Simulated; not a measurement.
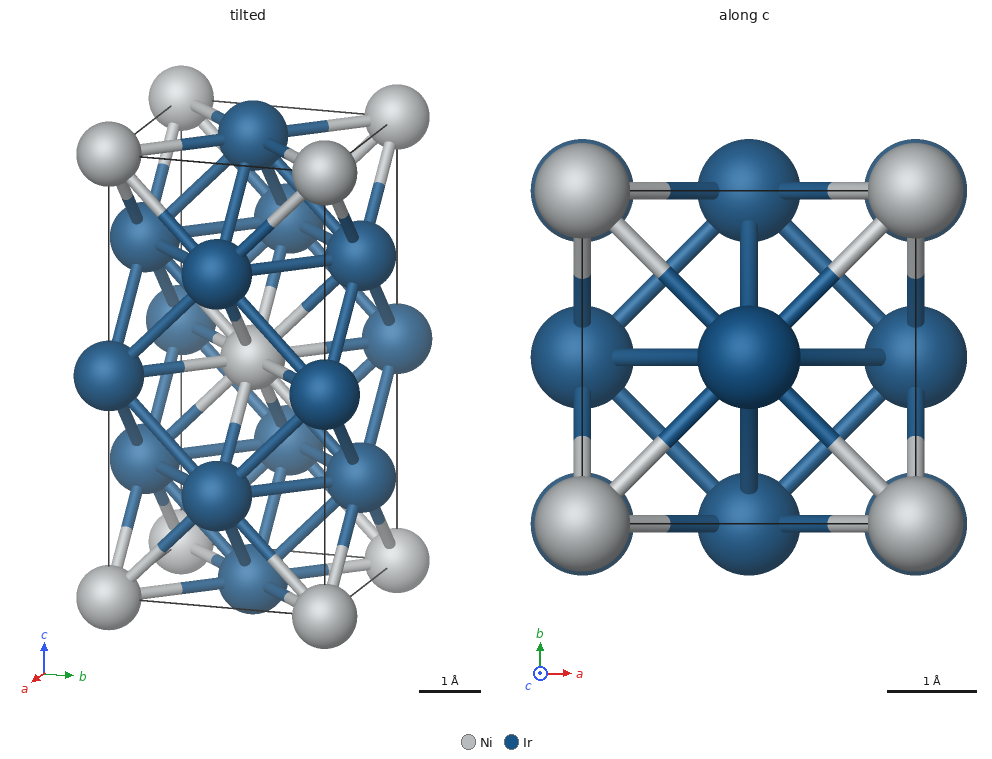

This ball-and-stick model is shown slightly off an axis and along the c axis. Atoms at the boundary of the conventional unit cell (the box) are drawn once for each face, edge or corner they touch. Cell: a = 3.79 Å, b = 3.79 Å, c = 7.64 Å, α = 90.00°, β = 90.00°, γ = 90.00°.

Provenance: a structure listed in the Materials Project. Earlier steps of the study may have refined or changed the cell and positions. It was the input of a calculation with the program.

### Describe the arrangement of the atoms.

The structure is one of NiIr3. The symmetry is that of I4/mmm (No. 139), on a body-centred tetragonal lattice. The cell comprises 2 formula units: 2 Ni, 6 Ir. Around each Ni lie twelve Ir in a cuboctahedral arrangement at about 2.7 Å. Ir is coordinated by eight Ir and four Ni in a cuboctahedral arrangement (about 2.7 Å to Ir, 2.7 Å to Ni). The bonds build a three-dimensional framework.

Run with DFT LDA, scalar-relativistic, plane waves, PAW and these settings: wavefunction cutoff 420 eV, k-points about 0.13 Å⁻¹ apart, Gaussian smearing of 0.1 eV, no spin polarisation (a spin-restricted run, not always the ground state).

### What is the electronic character?

A metal: bands cross the Fermi level.

### What charge does Bader's analysis assign to each element?

Ni +0.27 e; Ir -0.11 to -0.05 e.

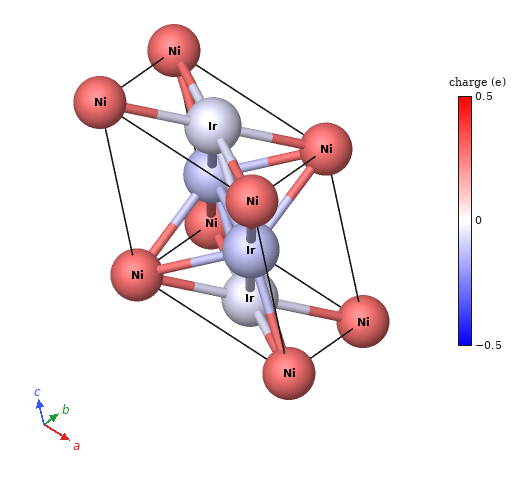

The atoms coloured by those charges. The run's cell of 4 atoms is drawn in a reduced setting, so axes and origin can differ from the first picture.

### Are forces and stress small enough to call this relaxed?

No. All forces vanish to within 0.01 eV/Å. The pressure is -16.8 GPa, so the cell would contract.

The LDA single point behind this (4 atoms in its input) took 39 s of wall time on 4 threads of Intel Xeon at 2.7 GHz, with a peak memory of 1.5 GiB. The command was `dft run input.yaml --threads 4 --pin off --max-ram 8192MiB --backend cpu --events-out ev --progress --plain --runs-dir out`. The host was shared, so the time is rough. The program was a development build.
